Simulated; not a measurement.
# Li₂O: Seebeck coefficient, conductivity and power factor with electrons

Li₂O (space group Fm3̄m, No. 225), a = 4.610 Å, at 300 K. Bands from Quantum ESPRESSO (PBE, 18 × 18 × 18 k-points) were interpolated to a fine mesh. The Boltzmann equation is solved for rigid bands with a constant relaxation time τ.

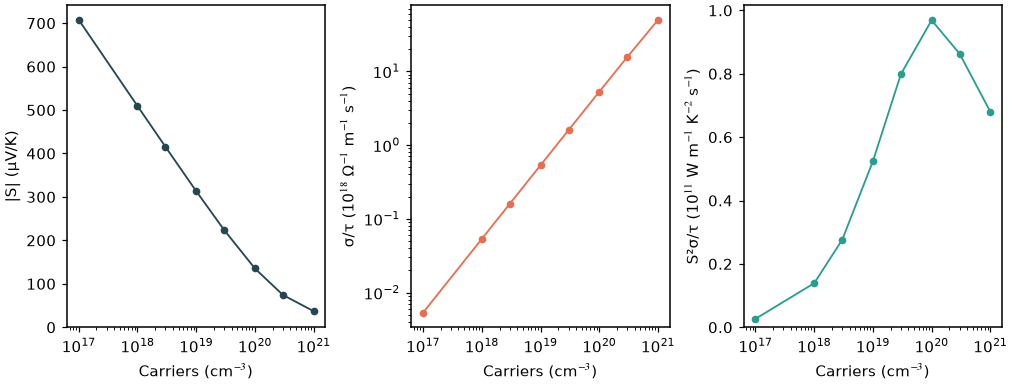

|S| falls with doping while the conductivity rises, so their combination S²σ has a best doping. Of the dopings shown, 10²⁰ cm⁻³ gives the largest S²σ/τ, 9.69 × 10¹⁰ W m⁻¹ K⁻² s⁻¹, with |S| = 135 µV/K. To turn this into a power factor one needs τ, which these bands don't give: with τ = 10 fs it would be 9.7 µW cm⁻¹ K⁻². A crystal with so wide a gap can hardly be doped like this; the curves show what its bands alone would give.

Unless a measurement is named, the values are calculated.

Wall times in the study that this comes from, which may hold more runs than are used here (PBE, Li2O, 3 atoms), on shared hosts:

| program | run | k-mesh | cutoff | dense mesh | hardware | runs | wall time |
| --- | --- | --- | --- | --- | --- | --- | --- |
| Quantum ESPRESSO's pw.x | SCF | 6×6×6 | 84 Ry | – | 4 MPI ranks of Intel Xeon 6975P-C (Granite Rapids) | 1 | 1.7 s |
| Quantum ESPRESSO's pw.x | SCF | 8×8×8 | 84 Ry | – | 4 MPI ranks of Intel Xeon 6975P-C (Granite Rapids) | 5 | 2.2 to 3.6 s each |
| Quantum ESPRESSO's pw.x | states at fixed density | 22×22×22 | 84 Ry | 22×22×22 | 4 MPI ranks of Intel Xeon 6975P-C (Granite Rapids) | 1 | 9.4 s |
| Quantum ESPRESSO's pw.x | bands at fixed density | – | 84 Ry | – | 4 MPI ranks of Intel Xeon 6975P-C (Granite Rapids) | 7 | 1.3 to 5.1 s each |
| Quantum ESPRESSO's pw.x | relaxation of atoms | 8×8×8 | 84 Ry | – | 4 MPI ranks of Intel Xeon 6975P-C (Granite Rapids) | 2 | 4.3 to 8.5 s each |
| Quantum ESPRESSO's ph.x | phonons by linear response | 8×8×8 | 84 Ry | – | 4 MPI ranks of Intel Xeon 6975P-C (Granite Rapids) | 1 | 23 s |
| Quantum ESPRESSO's dynmat.x | zone-centre modes, IR and Raman | 8×8×8 | 84 Ry | – | 1 thread of Intel Xeon 6975P-C (Granite Rapids) | 2 | 0.55 to 0.56 s each |
| Quantum ESPRESSO's pw.x | SCF | 8×8×8 | 45 Ry | – | 4 MPI ranks of Intel Xeon 6975P-C (Granite Rapids) | 1 | 2.1 s |
| Quantum ESPRESSO's pw.x | states at fixed density | 18×18×18 | 45 Ry | 18×18×18 | 4 MPI ranks of Intel Xeon 6975P-C (Granite Rapids) | 1 | 5.1 s |
| Quantum ESPRESSO's pw.x | bands at fixed density | – | 45 Ry | – | 4 MPI ranks of Intel Xeon 6975P-C (Granite Rapids) | 1 | 3.9 s |
| Quantum ESPRESSO's pw.x | SCF | 8×8×8 | 60 Ry | – | 4 MPI ranks of Intel Xeon 6975P-C (Granite Rapids) | 1 | 3.4 s |
| Quantum ESPRESSO's pw.x | states at fixed density | 18×18×18 | 60 Ry | 18×18×18 | 4 MPI ranks of Intel Xeon 6975P-C (Granite Rapids) | 1 | 6.4 s |
| Quantum ESPRESSO's pw.x | bands at fixed density | – | 60 Ry | – | 4 MPI ranks of Intel Xeon 6975P-C (Granite Rapids) | 1 | 4.7 s |

Each time is that of one step. Some steps read the files of earlier runs, which need not all be listed here.

[This study's Quantum ESPRESSO runs used version 7.5.]
